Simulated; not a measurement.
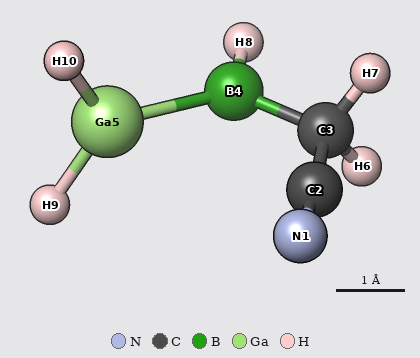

The structure as given in the input (ball-and-stick view, seen at a tilt; atoms are numbered from 1 in the order of the input). Sticks mark near contacts.

## Molecular dynamics, with input and output: C2H5BGaN (part 1 of 2)

The run: molecular dynamics of C2H5BGaN. Method and program: RKS revPBE/def2-SVP.

The geometry comes from this level: PBE0-D4/def2-TZVP. Figures and captions count atoms from 1; the log counts them from 0 in places.

## Input
```yaml
crystal:
  periodic: [false, false, false]
  atoms:
    - {symbol: N, position_ang: [0.692397, -0.033522, 2.493125]}
    - {symbol: C, position_ang: [0.590222, -0.600589, 1.496948]}
    - {symbol: C, position_ang: [0.424448, -1.228679, 0.201947]}
    - {symbol: B, position_ang: [-0.168285, -0.283331, -0.914124]}
    - {symbol: Ga, position_ang: [-0.665015, 1.706654, -0.557018]}
    - {symbol: H, position_ang: [-0.220474, -2.113032, 0.293363]}
    - {symbol: H, position_ang: [1.387770, -1.622385, -0.149768]}
    - {symbol: H, position_ang: [-0.306696, -0.809320, -1.983715]}
    - {symbol: H, position_ang: [-2.110118, 2.121232, -0.097755]}
    - {symbol: H, position_ang: [0.375761, 2.862973, -0.783001]}
basis:
  gaussian: {orbitals: def2-SVP}
hamiltonian: {xc: {name: revPBE}}
md: {timestep: 0.5 fs, n_steps: 30, ensemble: nvt_langevin, temperature: 300, initial_velocities: maxwell_boltzmann, friction: 0.01, seed: 484}
```

Machine: 4 threads of AMD EPYC, 15 GiB of memory available, shared host.

Run as:
```bash
dft run in.yaml --threads 4 --pin off --events-out ev --progress --plain --max-ram 10444MiB
```

## What the program printed
```
Functional definition: revPBE
  name "revPBE"
  cite "Zhang & Yang, Phys. Rev. Lett. 80, 890 (1998) doi:10.1103/PhysRevLett.80.890"
  cite "Perdew, Burke & Ernzerhof, Phys. Rev. Lett. 77, 3865 (1996) doi:10.1103/PhysRevLett.77.3865"
  parameter kappa = 1.245
  parameter beta = 0.06672455060314922
  exchange = pbe_x(kappa = kappa, mu = beta*pi^2/3)
  correlation = pbe_c(beta = beta)
1287 factors; their error is unknown
mean field evaluation 1: about -56675.3544 eV, gradient 5.9e1 eV
mean field evaluation 2: about -56666.4268 eV, gradient 8.7e1 eV
mean field evaluation 4: about -56682.9751 eV, gradient 6.7e0 eV
mean field evaluation 8: about -56683.0648 eV, gradient 1.4e-1 eV
mean field evaluation 16: about -56683.0112 eV, gradient 2.5e-4 eV
mean field -56683.01118982 eV, -2083.0622401011 hartree, gradient 7.5e-5 eV, S^2 0.000000; 0 other end points of the search recorded, 0 dependent functions left out
the calculation of the forces begins
reference -56683.01124115 eV, -2083.0622419872 hartree; 30, 30 occupied and 83, 83 virtual orbitals, 1287 factors
md step     0: t =     0.00 fs  T =   270.0 K  F+E_penalty+E_count = -56683.01118982 eV  E_kin = 0.349002 eV  (28 SCF iters)
these checks for a lower state are left out or cut short: starts, cluster_reference, orbital_swaps, neighbouring_geometries, increment
1287 factors; their error is unknown
mean field -56683.01399980 eV, -2083.0623433660 hartree, gradient 1.0e-5 eV, S^2 0.000000; 0 other end points of the search recorded, 0 dependent functions left out
the calculation of the forces begins
reference -56683.01405116 eV, -2083.0623452532 hartree; 30, 30 occupied and 83, 83 virtual orbitals, 1287 factors
md step     1: t =     0.50 fs  T =   274.0 K  F+E_penalty+E_count = -56683.01399980 eV  E_kin = 0.354138 eV  (31 SCF iters)
[... from here on the SCF iterations and repeated set-up lines of each step are left out, up to the last step ...]
md step     2: t =     1.00 fs  T =   266.7 K  F+E_penalty+E_count = -56683.00865832 eV  E_kin = 0.344713 eV  (32 SCF iters)
md step     3: t =     1.50 fs  T =   260.4 K  F+E_penalty+E_count = -56682.99609209 eV  E_kin = 0.336563 eV  (31 SCF iters)
md step     4: t =     2.00 fs  T =   232.4 K  F+E_penalty+E_count = -56682.97917249 eV  E_kin = 0.300388 eV  (32 SCF iters)
md step     5: t =     2.50 fs  T =   199.0 K  F+E_penalty+E_count = -56682.96180894 eV  E_kin = 0.257206 eV  (31 SCF iters)
md step     6: t =     3.00 fs  T =   183.4 K  F+E_penalty+E_count = -56682.94813355 eV  E_kin = 0.236999 eV  (32 SCF iters)
md step     7: t =     3.50 fs  T =   182.6 K  F+E_penalty+E_count = -56682.93905285 eV  E_kin = 0.236013 eV  (31 SCF iters)
md step     8: t =     4.00 fs  T =   152.0 K  F+E_penalty+E_count = -56682.93419027 eV  E_kin = 0.196440 eV  (32 SCF iters)
md step     9: t =     4.50 fs  T =   145.4 K  F+E_penalty+E_count = -56682.93340615 eV  E_kin = 0.187975 eV  (31 SCF iters)
md step    10: t =     5.00 fs  T =   162.4 K  F+E_penalty+E_count = -56682.93505326 eV  E_kin = 0.209897 eV  (32 SCF iters)
md step    11: t =     5.50 fs  T =   176.4 K  F+E_penalty+E_count = -56682.93967496 eV  E_kin = 0.228024 eV  (31 SCF iters)
md step    12: t =     6.00 fs  T =   180.0 K  F+E_penalty+E_count = -56682.94423708 eV  E_kin = 0.232720 eV  (32 SCF iters)
md step    13: t =     6.50 fs  T =   172.3 K  F+E_penalty+E_count = -56682.94482460 eV  E_kin = 0.222730 eV  (31 SCF iters)
md step    14: t =     7.00 fs  T =   170.4 K  F+E_penalty+E_count = -56682.94225611 eV  E_kin = 0.220249 eV  (32 SCF iters)
md step    15: t =     7.50 fs  T =   169.6 K  F+E_penalty+E_count = -56682.93818763 eV  E_kin = 0.219179 eV  (31 SCF iters)
md step    16: t =     8.00 fs  T =   168.6 K  F+E_penalty+E_count = -56682.93248965 eV  E_kin = 0.217994 eV  (31 SCF iters)
md step    17: t =     8.50 fs  T =   165.6 K  F+E_penalty+E_count = -56682.92728664 eV  E_kin = 0.214022 eV  (28 SCF iters)
md step    18: t =     9.00 fs  T =   156.4 K  F+E_penalty+E_count = -56682.92619764 eV  E_kin = 0.202170 eV  (32 SCF iters)
md step    19: t =     9.50 fs  T =   162.2 K  F+E_penalty+E_count = -56682.93036244 eV  E_kin = 0.209669 eV  (31 SCF iters)
md step    20: t =    10.00 fs  T =   175.6 K  F+E_penalty+E_count = -56682.93990039 eV  E_kin = 0.227003 eV  (32 SCF iters)
md step    21: t =    10.50 fs  T =   171.1 K  F+E_penalty+E_count = -56682.95189583 eV  E_kin = 0.221167 eV  (32 SCF iters)
md step    22: t =    11.00 fs  T =   184.0 K  F+E_penalty+E_count = -56682.96339431 eV  E_kin = 0.237839 eV  (32 SCF iters)
md step    23: t =    11.50 fs  T =   179.9 K  F+E_penalty+E_count = -56682.97272429 eV  E_kin = 0.232582 eV  (32 SCF iters)
md step    24: t =    12.00 fs  T =   188.8 K  F+E_penalty+E_count = -56682.97906071 eV  E_kin = 0.244029 eV  (31 SCF iters)
md step    25: t =    12.50 fs  T =   193.9 K  F+E_penalty+E_count = -56682.98105780 eV  E_kin = 0.250609 eV  (31 SCF iters)
md step    26: t =    13.00 fs  T =   190.9 K  F+E_penalty+E_count = -56682.97860616 eV  E_kin = 0.246773 eV  (32 SCF iters)
md step    27: t =    13.50 fs  T =   177.1 K  F+E_penalty+E_count = -56682.97271858 eV  E_kin = 0.228964 eV  (31 SCF iters)
md step    28: t =    14.00 fs  T =   177.8 K  F+E_penalty+E_count = -56682.96475913 eV  E_kin = 0.229835 eV  (31 SCF iters)
md step    29: t =    14.50 fs  T =   177.0 K  F+E_penalty+E_count = -56682.95822849 eV  E_kin = 0.228840 eV  (31 SCF iters)
these checks for a lower state are left out or cut short: starts, cluster_reference, orbital_swaps, neighbouring_geometries, increment
1287 factors; their error is unknown
mean field -56682.95721219 eV, -2083.0602564597 hartree, gradient 1.3e-5 eV, S^2 0.000000; 0 other end points of the search recorded, 0 dependent functions left out
the calculation of the forces begins
reference -56682.95726406 eV, -2083.0602583657 hartree; 30, 30 occupied and 83, 83 virtual orbitals, 1287 factors
1287 factors; their error is unknown
mean field evaluation 256: about -56683.0100 eV, gradient 5.3e-1 eV
mean field -56682.95721219 eV, -2083.0602564597 hartree, gradient 1.3e-5 eV, S^2 0.000000; 1 other end points of the search recorded, 0 dependent functions left out
the calculation of the forces begins
reference -56682.95726406 eV, -2083.0602583657 hartree; 30, 30 occupied and 83, 83 virtual orbitals, 1287 factors
md step    30: t =    15.00 fs  T =   164.5 K  F+E_penalty+E_count = -56682.95721219 eV  E_kin = 0.212606 eV  (29 SCF iters)
```

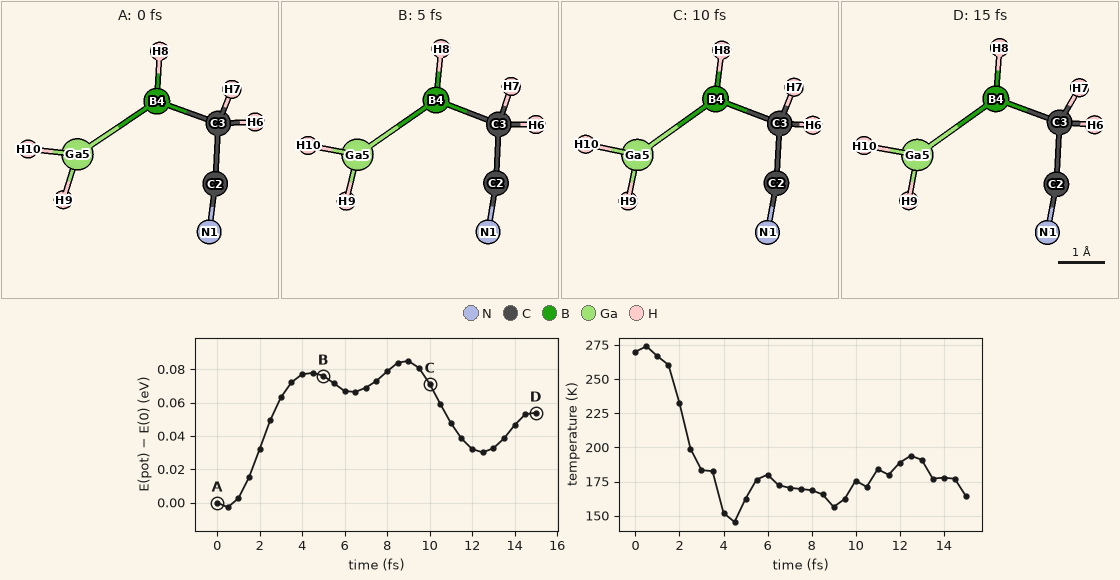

Frames of the molecular dynamics (ball-and-stick, seen at a tilt) above the curves, on which the letters mark them. The trajectory kept here has 31 frames over 15 fs. The temperature starts at 270 K, ranges from 145 to 274 K and averages 175 K over the second half. The potential energy ends 0.054 eV above its first value. After an unweighted best fit of the last frame on the first, the root-mean-square displacement is 0.10 Å.

```
Total energy: -56682.95726406 eV, -2083.0602583657 hartree
Atom 0 at     0.591150    -0.041405     2.510352 Å, force     0.120672     0.932248     1.707571 eV/Å
Atom 1 at     0.538944    -0.646293     1.522963 Å, force    -0.168493    -1.205509    -2.462045 eV/Å
Atom 2 at     0.409330    -1.264628     0.168075 Å, force    -0.261443    -0.734928     0.700898 eV/Å
Atom 3 at    -0.074351    -0.249803    -0.977081 Å, force    -0.019621    -0.238229     0.266697 eV/Å
Atom 4 at    -0.647515     1.730013    -0.544048 Å, force     0.874587     0.124134    -0.438144 eV/Å
Atom 5 at    -0.393786    -2.110581     0.229828 Å, force     0.969611     0.926832    -0.168749 eV/Å
Atom 6 at     1.379341    -1.785704    -0.118896 Å, force    -0.650931     0.263468     0.155884 eV/Å
Atom 7 at    -0.138521    -0.774812    -2.076075 Å, force     0.000760     0.076180    -0.112302 eV/Å
Atom 8 at    -2.104703     2.020272    -0.086100 Å, force    -0.393729     0.228684     0.165839 eV/Å
Atom 9 at     0.427384     2.942778    -0.809864 Å, force    -0.471411    -0.372881     0.184351 eV/Å
Dipole moment:    -0.049340    -0.454570    -0.607540 e Å
```

## Trajectory as extended XYZ (Å, eV, eV/Å), 31 frames, from step=0 to step=30
```
10
Properties=species:S:1:pos:R:3:forces:R:3 step=0 time_fs=0.0 energy=-56683.01119 temperature=270.0
N     0.6924   -0.0335    2.4931    0.2652   1.4657   2.5794
C     0.5902   -0.6006    1.4969   -0.1657  -1.2368  -1.9655
C     0.4244   -1.2287    0.2019   -0.0573   0.2277   0.0409
B    -0.1683   -0.2833   -0.9141   -0.0644   0.2761   0.0741
Ga   -0.6650    1.7067   -0.5570    0.0224  -0.1268  -0.0591
H    -0.2205   -2.1130    0.2934   -0.3202  -0.4730  -0.0099
H     1.3878   -1.6224   -0.1498    0.4688  -0.2323  -0.2270
H    -0.3067   -0.8093   -1.9837   -0.0726  -0.2025  -0.4844
H    -2.1101    2.1212   -0.0978   -0.2170   0.0972   0.0750
H     0.3758    2.8630   -0.7830    0.1408   0.2047  -0.0235
10
Properties=species:S:1:pos:R:3:forces:R:3 step=1 time_fs=0.5 energy=-56683.01400 temperature=274.0
N     0.6879   -0.0338    2.4910    0.2794   1.5805   2.7875
C     0.5882   -0.6032    1.4979   -0.1545  -1.3111  -2.1362
C     0.4238   -1.2282    0.2038   -0.1897  -0.1962  -0.1170
B    -0.1644   -0.2816   -0.9176   -0.0971   0.2057   0.0998
Ga   -0.6639    1.7071   -0.5562   -0.1066  -0.1515  -0.0499
H    -0.2362   -2.1197    0.2966   -0.0128  -0.1083  -0.0702
H     1.3905   -1.6213   -0.1602    0.2729  -0.1892  -0.1110
H    -0.3040   -0.8134   -1.9872   -0.0564  -0.1679  -0.4296
H    -2.1198    2.1145   -0.0959   -0.1061   0.0736   0.0468
H     0.3753    2.8569   -0.7901    0.1708   0.2643  -0.0201
10
Properties=species:S:1:pos:R:3:forces:R:3 step=2 time_fs=1.0 energy=-56683.00866 temperature=266.7
N     0.6835   -0.0340    2.4893    0.2810   1.6256   2.8715
C     0.5860   -0.6061    1.4983   -0.1297  -1.3070  -2.1622
C     0.4232   -1.2278    0.2058   -0.2987  -0.6161  -0.2975
B    -0.1600   -0.2800   -0.9207   -0.1369   0.1302   0.0944
Ga   -0.6629    1.7076   -0.5555   -0.2352  -0.1735  -0.0362
H    -0.2519   -2.1269    0.2998    0.2808   0.2345  -0.1274
H     1.3939   -1.6212   -0.1697    0.0680  -0.1399   0.0078
H    -0.3015   -0.8166   -1.9919   -0.0353  -0.1243  -0.3497
H    -2.1302    2.1072   -0.0937    0.0100   0.0507   0.0162
H     0.3752    2.8513   -0.7970    0.1960   0.3198  -0.0169
10
Properties=species:S:1:pos:R:3:forces:R:3 step=3 time_fs=1.5 energy=-56682.99609 temperature=260.4
N     0.6791   -0.0338    2.4880    0.2703   1.5970   2.8262
C     0.5837   -0.6092    1.4981   -0.0936  -1.2183  -2.0330
C     0.4226   -1.2275    0.2078   -0.3877  -0.9888  -0.4992
B    -0.1554   -0.2782   -0.9236   -0.1807   0.0387   0.0566
Ga   -0.6620    1.7081   -0.5548   -0.3559  -0.1962  -0.0239
H    -0.2667   -2.1340    0.3029    0.5362   0.5253  -0.1785
H     1.3973   -1.6213   -0.1778   -0.1186  -0.0958   0.1164
H    -0.2990   -0.8196   -1.9982   -0.0096  -0.0664  -0.2385
H    -2.1407    2.0997   -0.0924    0.1193   0.0308  -0.0120
H     0.3750    2.8459   -0.8039    0.2203   0.3736  -0.0141
10
Properties=species:S:1:pos:R:3:forces:R:3 step=4 time_fs=2.0 energy=-56682.97917 temperature=232.4
N     0.6748   -0.0333    2.4870    0.2517   1.5116   2.6821
C     0.5813   -0.6123    1.4974   -0.0515  -1.0657  -1.7869
C     0.4215   -1.2275    0.2100   -0.4396  -1.2835  -0.7209
B    -0.1511   -0.2763   -0.9265   -0.2215  -0.0681   0.0006
Ga   -0.6612    1.7086   -0.5541   -0.4593  -0.2151  -0.0156
H    -0.2797   -2.1395    0.3057    0.7352   0.7407  -0.2198
H     1.4004   -1.6211   -0.1849   -0.2871  -0.0574   0.2149
H    -0.2964   -0.8229   -2.0057    0.0175   0.0019  -0.1075
H    -2.1504    2.0920   -0.0910    0.2154   0.0156  -0.0361
H     0.3748    2.8411   -0.8111    0.2392   0.4200  -0.0107
10
Properties=species:S:1:pos:R:3:forces:R:3 step=5 time_fs=2.5 energy=-56682.96181 temperature=199.0
N     0.6707   -0.0328    2.4865    0.2273   1.3798   2.4609
C     0.5788   -0.6155    1.4965   -0.0052  -0.8634  -1.4566
C     0.4201   -1.2276    0.2121   -0.4568  -1.4977  -0.9421
B    -0.1471   -0.2744   -0.9295   -0.2573  -0.1639  -0.0450
Ga   -0.6605    1.7092   -0.5535   -0.5456  -0.2336  -0.0099
H    -0.2905   -2.1428    0.3079    0.8721   0.8775  -0.2506
H     1.4026   -1.6208   -0.1911   -0.4280  -0.0261   0.2994
H    -0.2937   -0.8265   -2.0125    0.0412   0.0641   0.0081
H    -2.1588    2.0848   -0.0893    0.2976   0.0037  -0.0566
H     0.3745    2.8374   -0.8174    0.2547   0.4595  -0.0076
10
Properties=species:S:1:pos:R:3:forces:R:3 step=6 time_fs=3.0 energy=-56682.94813 temperature=183.4
N     0.6669   -0.0322    2.4865    0.1956   1.1898   2.1434
C     0.5766   -0.6191    1.4954    0.0471  -0.6007  -1.0288
C     0.4186   -1.2281    0.2139   -0.4659  -1.6353  -1.1477
B    -0.1432   -0.2729   -0.9327   -0.2899  -0.2466  -0.0722
Ga   -0.6599    1.7098   -0.5527   -0.6156  -0.2466  -0.0077
H    -0.2989   -2.1440    0.3094    0.9534   0.9487  -0.2732
H     1.4031   -1.6211   -0.1963   -0.5204  -0.0082   0.3624
H    -0.2908   -0.8305   -2.0185    0.0614   0.1179   0.1018
H    -2.1666    2.0785   -0.0881    0.3718  -0.0068  -0.0748
H     0.3748    2.8347   -0.8220    0.2625   0.4878  -0.0032
10
Properties=species:S:1:pos:R:3:forces:R:3 step=7 time_fs=3.5 energy=-56682.93905 temperature=182.6
N     0.6633   -0.0312    2.4869    0.1579   0.9527   1.7496
C     0.5746   -0.6229    1.4941    0.1066  -0.2884  -0.5226
C     0.4173   -1.2290    0.2155   -0.4587  -1.7077  -1.3386
B    -0.1392   -0.2715   -0.9357   -0.3199  -0.3238  -0.1028
Ga   -0.6592    1.7104   -0.5520   -0.6645  -0.2462  -0.0092
H    -0.3052   -2.1427    0.3108    0.9831   0.9579  -0.2908
H     1.4024   -1.6227   -0.2005   -0.5794   0.0025   0.4095
H    -0.2876   -0.8347   -2.0243    0.0800   0.1714   0.1918
H    -2.1741    2.0722   -0.0870    0.4412  -0.0151  -0.0917
H     0.3765    2.8332   -0.8261    0.2537   0.4968   0.0048
10
Properties=species:S:1:pos:R:3:forces:R:3 step=8 time_fs=4.0 energy=-56682.93419 temperature=152.0
N     0.6600   -0.0302    2.4875    0.1184   0.6957   1.3259
C     0.5725   -0.6267    1.4927    0.1693   0.0421   0.0124
C     0.4161   -1.2302    0.2168   -0.4252  -1.7193  -1.5118
B    -0.1353   -0.2704   -0.9382   -0.3465  -0.3924  -0.1416
Ga   -0.6586    1.7111   -0.5512   -0.6845  -0.2296  -0.0168
H    -0.3093   -2.1389    0.3117    0.9649   0.9076  -0.3026
H     1.4012   -1.6249   -0.2038   -0.6176   0.0089   0.4453
H    -0.2837   -0.8393   -2.0296    0.0958   0.2250   0.2782
H    -2.1803    2.0667   -0.0857    0.4992  -0.0205  -0.1057
H     0.3794    2.8333   -0.8306    0.2262   0.4824   0.0169
10
Properties=species:S:1:pos:R:3:forces:R:3 step=9 time_fs=4.5 energy=-56682.93341 temperature=145.4
N     0.6571   -0.0291    2.4884    0.0800   0.4444   0.9137
C     0.5706   -0.6301    1.4914    0.2326   0.3588   0.5235
C     0.4153   -1.2318    0.2180   -0.3775  -1.6592  -1.6686
B    -0.1316   -0.2694   -0.9407   -0.3625  -0.4588  -0.1614
Ga   -0.6580    1.7118   -0.5506   -0.6762  -0.1947  -0.0320
H    -0.3108   -2.1331    0.3122    0.8978   0.8030  -0.3072
H     1.3990   -1.6279   -0.2066   -0.6269   0.0114   0.4702
H    -0.2797   -0.8441   -2.0337    0.1073   0.2715   0.3440
H    -2.1852    2.0616   -0.0851    0.5442  -0.0226  -0.1156
H     0.3834    2.8350   -0.8354    0.1814   0.4463   0.0334
10
Properties=species:S:1:pos:R:3:forces:R:3 step=10 time_fs=5.0 energy=-56682.93505 temperature=162.4
N     0.6540   -0.0279    2.4893    0.0433   0.2025   0.5196
C     0.5686   -0.6335    1.4902    0.2939   0.6570   1.0001
C     0.4147   -1.2338    0.2190   -0.3207  -1.5300  -1.8021
B    -0.1280   -0.2681   -0.9433   -0.3691  -0.5174  -0.1515
Ga   -0.6573    1.7125   -0.5502   -0.6502  -0.1495  -0.0503
H    -0.3104   -2.1260    0.3122    0.7877   0.6516  -0.3067
H     1.3957   -1.6315   -0.2089   -0.6055   0.0067   0.4823
H    -0.2752   -0.8482   -2.0364    0.1136   0.3045   0.3795
H    -2.1895    2.0566   -0.0850    0.5814  -0.0225  -0.1232
H     0.3884    2.8378   -0.8392    0.1255   0.3972   0.0526
```

Run time: the run behind this (10 atoms in its input) took 13 s of wall time on 4 threads of AMD EPYC 9R45. The machine was shared, so the time is rough. The program was a development build.
